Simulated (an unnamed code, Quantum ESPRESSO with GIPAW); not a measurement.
# Solid-state NMR of ScF3 by GIPAW

The task is to compute the NMR parameters of ScF3 site by site.

**The experiment.** The 19F shift is -36 ppm against CFCl3, in “NMR parameters in alkali, alkaline earth and rare earth fluorides from first principle calculations” (2011; arXiv:1105.1645).

Method: DFT, PBEsol, plane-wave PAW (pslibrary 1.0.0 recipes), scalar-relativistic, GIPAW; a patched development version of the program, in Quantum ESPRESSO with GIPAW 8.0dev (patched build).

Report form: the programs' logs are mostly left out.

### 1. Set-up

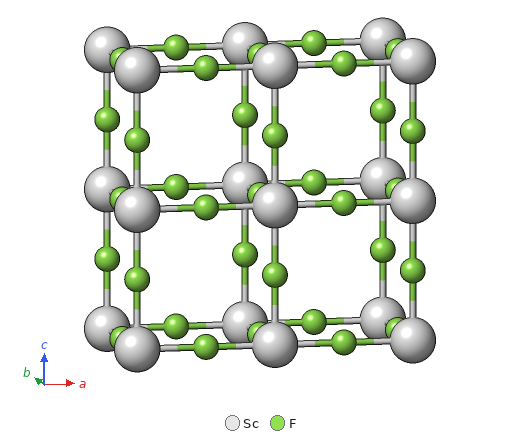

The starting structure, seen slightly off an axis (scandium white, fluorine green). 2×1×2 cells are drawn. Some periodic images of atoms are drawn too.

The cell is an entry of the Crystallography Open Database.

### 2. The SCF step

First the ground state. The response equations take the occupied wavefunctions as exact, so conv_thr is set much tighter than for an energy. No empty states are asked for: the response is solved without them. The mesh has a spacing of 0.40 Å⁻¹ at most. The PAW files were made with ld1.x from the pslibrary 1.0.0 recipes, with GIPAW reconstruction switched on (the recipe of F slightly mended, as the packaged one fails to give a sound file).

Input file scf.in:

```
&control
  calculation = 'scf'
  prefix = 'x'
  outdir = './tmp/'
  pseudo_dir = './'
/
&system
  ibrav = 0
  nat = 4
  ntyp = 2
  ecutwfc = 60
  ecutrho = 410
  nbnd = 16
/
&electrons
  conv_thr = 1.0d-10
  mixing_beta = 0.7
  electron_maxstep = 100
/
ATOMIC_SPECIES
  Sc 44.956 Sc.pbesol-spn-kjpaw_psl.1.0.0-gipaw.UPF
  F 18.998 F.pbesol-n-kjpaw_psl.1.0.0-gipaw.UPF
CELL_PARAMETERS angstrom
  4.01245000 0.00000000 0.00000000
  0.00000000 4.01245000 0.00000000
  0.00000000 0.00000000 4.01245000
ATOMIC_POSITIONS crystal
  Sc 0.00000000 0.00000000 0.00000000
  F 0.00000000 0.00000000 0.50000000
  F 0.00000000 0.50000000 0.00000000
  F 0.50000000 0.00000000 0.00000000
K_POINTS automatic
  4 4 4 1 1 1
```

The run is started by

```
> mpirun -np 4 pw.x -nk 4 -in scf.in > scf.out
```

Wall time 20 s (4 MPI ranks of Arm Neoverse N1, shared host); peak memory 0.58 GiB; 80 s of CPU time.

It converged in 19 cycles to an estimated accuracy of 3e-11 Ry, on 4 irreducible k-points.

### 3. Shieldings

A uniform field breaks periodicity, so gipaw.x applies it as a wave of small q and takes the limit. It solves for the first-order states, builds the induced current and gets the field at each nucleus by Biot–Savart; the PAW spheres add what the smooth waves miss near the nuclei. pawproj makes the reconstruction use the PAW data sets' own projectors.

Input file nmr.in:

```
&inputgipaw
  job = 'nmr'
  prefix = 'x'
  tmp_dir = './tmp/'
  restart_mode = 'from_scratch'
  verbosity = 'low'
  q_gipaw = 0.01
  spline_ps = .true.
  conv_threshold = 1.0d-14
  use_nmr_macroscopic_shape = .false.
  pawproj(1) = .true.
  pawproj(2) = .true.
/
```

The run is started by

```
> mpirun -np 4 gipaw.x -in nmr.in > nmr.out
```

The job ended after 58 s (4 MPI ranks; peak memory 0.35 GiB).

The f-sum rule is met to 0.010 of 30.0 (0.03 %). Converged shieldings require that this miss be small, but a small miss does not prove them.

From the symmetric part of each tensor, with principal values σ11 ≤ σ22 ≤ σ33: σ_iso is their mean, the span is σ33 − σ11 and the skew 3(σ_iso − σ22)/span. (gipaw.x prints an anisotropy in another convention.)

| site | atom no. | atoms in cell | σ_iso (ppm) | span (ppm) | skew |
| --- | --- | --- | --- | --- | --- |
| Sc | 1 | 1 | 837 | 0 | - |
| F | 2 | 3 | 84.2 | 457.3 | 1.00 |

The macroscopic shape term is switched off. For a spherical sample the valence susceptibility of this run would add about 5 ppm to every site, a rough estimate, since the susceptibility converges slowly and lacks part of the PAW terms. Differences within the crystal don't depend on it, but shieldings of different compounds can't be compared to better than a few ppm without it.

Sc sits on cubic site symmetry, where the tensor must be isotropic. An axis of order three or more runs through F, so two principal values coincide and the skew is ±1. In this run the largest span is that of F (site symmetry 4/mmm), with principal values -68.3, -68.3 and 389.0 ppm.

The quadrupolar nuclei (45Sc) sit on sites where the field gradient vanishes by symmetry, so they have no quadrupolar coupling.

### 4. NMR parameters by site

Covalently bonded atoms count as neighbours within 1.18 times the sum of their radii. Otherwise a cation's neighbours lie within 1.2 times its shortest bond (1.3 for large cations, each anion's radius taken off where they differ), and an anion's are the cations that count it.

| site | atom no. | atoms in cell | surroundings | bonds (Å) | σ_iso (ppm) |
| --- | --- | --- | --- | --- | --- |
| Sc | 1 | 1 | ScF6 | 2.006 | 837 |
| F | 2 | 3 | bound to Sc2 | 2.006 | 84.2 |

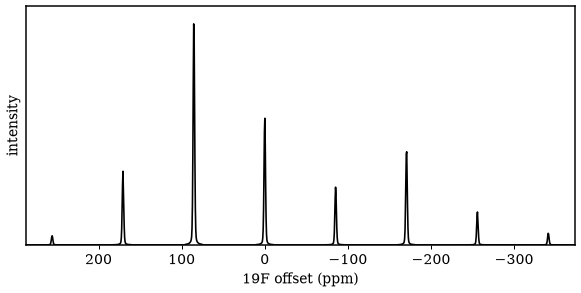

Simulated spectrum: 19F MAS at 40 kHz, 11.7 T (468.9 MHz), lines broadened by 2 ppm; the axis counts ppm from the isotropic position of F, as −Δσ; rigid lattice, with dipolar and J couplings left out. Lines over 1.5 % of the strongest (ppm: area): 255.9: 0.04, 170.6: 0.31, 85.3: 1.00, 0.0: 0.55, -85.3: 0.25, -170.6: 0.42, -255.9: 0.14, -341.2: 0.05. Spinning sidebands lie 85.3 ppm apart.

### 5. What the settings change

Each row names what was changed: another functional shows how far the paramagnetic term hangs on the exchange-correlation form; another cutoff tests the basis; another mesh tests the sampling of the zone.

Changes of σ_iso (ppm) against the run above (PBEsol, cutoffs 60 and 410 Ry, mesh 4×4×4, 5.2 min). Times are CPU times of pw.x and gipaw.x together, on 4 MPI ranks of Arm Neoverse N1, shared host; on a shared host they are rough. A run is marked as doubtful where the f-sum miss passes 0.015 electrons, or that much for each three atoms in larger cells (with Tl, Pb, Hg, Bi or Sn a third of that, or a mesh spacing over 0.26 Å⁻¹), or where the susceptibility is unphysically large.

| run | CPU time | f-sum miss | Sc | F |
| --- | --- | --- | --- | --- |
| LDA | 5.2 min | 0.011 | -20.8 | -13.1 |
| cutoffs 40 and 410 Ry (marked) | 2.5 min | 0.084 | -0.4 | +0.1 |
| mesh 3×3×3 (marked) | 5.7 min | 0.11 | -11.6 | -5.4 |
| Wu-Cohen | 6.6 min | 0.011 | -2.6 | -0.8 |
| cutoffs 70 and 420 Ry | 8.3 min | 0.018 | +0.4 | -0.3 |

The largest move is -20.8 ppm, on Sc, from LDA.

### 6. Against experiment

Without a fitted line the measured shift still tests the calculation: for an exact theory σ + δ is one number for all compounds of a nucleus, up to the shape term, which is left out of σ and differs by some ppm between compounds.

| nucleus, site | σ_iso (ppm) | measured δ (ppm) | σ + δ (ppm) | σ + δ of other compounds, same level |
| --- | --- | --- | --- | --- |
| 19F, F | 84.2 | -36 | 48.2 | CaF2 95.3, LaF3 47.5, LaF3 35.6, LaF3 46.0 |

### 7. Summary of results

| Property | Result |
| --- | --- |
| 19F shielding without shape term | 84.2 ppm |
| 45Sc shielding without shape term | 837 ppm |

**Reading.** 19F has one site (bound to Sc2), with isotropic shielding 84.2 ppm (shape term left out). A shift needs a reference, δ = σ_ref − σ, fixed on measured compounds; for 19F of this kind at this level too few were at hand, or they scattered too widely about a line, so none is given. For 19F, σ + δ is 48.2 ppm here and 56.1 ppm on average over 4 other sites: with that reference and slope one the shift would be off by +7.9 ppm, but those sites themselves spread over 60 ppm, so no one reference serves this kind. Going to cutoffs 70 and 420 Ry changes no isotropic shielding by more than 0.4 ppm, so the main run is converged in that respect. A finer mesh was not carried through on these files. The largest change with the functional is 20.8 ppm in absolute shielding; part of that drops out once each functional has its own reference line. Semilocal functionals place the empty 3d states of Sc too low, which is known to deshield neighbouring F too much. This build of gipaw.x prints that it is not audited and that its numbers are no references by themselves. It also reports spline_ps as false although the input sets it; why was not traced.

[Logs are printed without paths, hosts, clocks, repeated set-up lines and the standing remarks that a program may print on its own settings, such as how far it seeks lower states.]

[Hosts, paths, dates, database ids (printed as entryN), source tags and the programs' standing remarks are cut or masked in the printed files.]

[Where no reference line passes its bar on scatter, no shift is given, so a measured shift of this compound may stand uncompared.]
